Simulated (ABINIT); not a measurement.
# Band structure of AgBr

AgBr in the cubic space group F4̄3m; a = 6.240 Å. These bands were calculated in ABINIT with the LDA functional (a plane-wave cutoff of 1061 eV). Dots are the computed points. Zero is the top of the valence band.

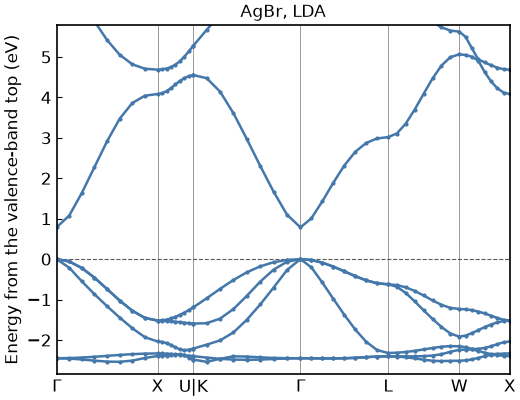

**Where on the path is the highest filled state?** At Γ.

**Where is the bottom of the conduction band?** At Γ.

**Is the gap on this path direct, and how large is it?** Direct, 0.79 eV.

LDA as a rule gives too small a gap, so the measured one is probably larger. Spin–orbit coupling isn't included. This is not the usual form of AgBr, which has the space group Fm3̄m.

Wall times in the study that this comes from, which may hold more runs than are used here (ABINIT, LDA, AgBr, 2 atoms, cutoff 39 Ha), all on 4 MPI ranks of Arm Neoverse N1, shared host:

| run | k-mesh | wall time |
| --- | --- | --- |
| SCF | 6×6×6 | 23 s |
| bands | – | 29 s |

Each time is that of one step. Some steps read the files of earlier runs, which need not all be listed here.
